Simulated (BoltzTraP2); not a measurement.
# AgI: the thermopower peaks and the band gap

AgI, cubic, space group F4̄3m (No. 216), with a = 6.348 Å. Bands from the unnamed code with PBE and spin–orbit coupling, interpolated and summed by BoltzTraP2 with a constant relaxation time.

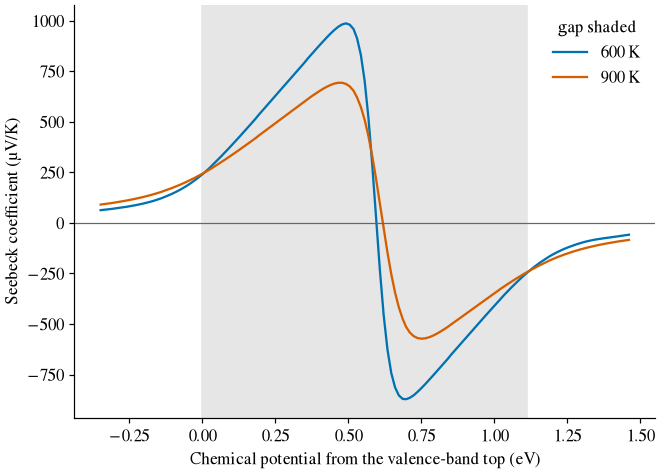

At 600 K S reaches 986 µV/K on the hole side of the gap and −872 µV/K on the electron side. It passes through zero at 0.60 eV, where the parts of holes and electrons cancel, close to the middle of the gap. The rule of Goldsmid and Sharp, E_g ≈ 2e|S|T at the largest |S|, gives 1.18 eV; the gap of these bands is 1.11 eV. PBE tends to make gaps too small, and the peaks with them.

Unless a measurement is named, the values are calculated.

Measured cost of this study's runs, whether or not they are used above (PBE, spin-orbit, AgI, 2 atoms), all on 2 threads of Arm Neoverse V2, shared host:

| program | run | k-mesh | cutoff | dense mesh | wall time |
| --- | --- | --- | --- | --- | --- |
| unnamed code | SCF | 8×8×8 | 420 eV | – | 13 s |
| unnamed code | SCF, dense-mesh levels and bands, from a saved state | 8×8×8 | 420 eV | 16×16×16 | 69 s |
| BoltzTraP2 | BoltzTraP2 interpolation and integration | – | – | 16×16×16 | 3.9 s |
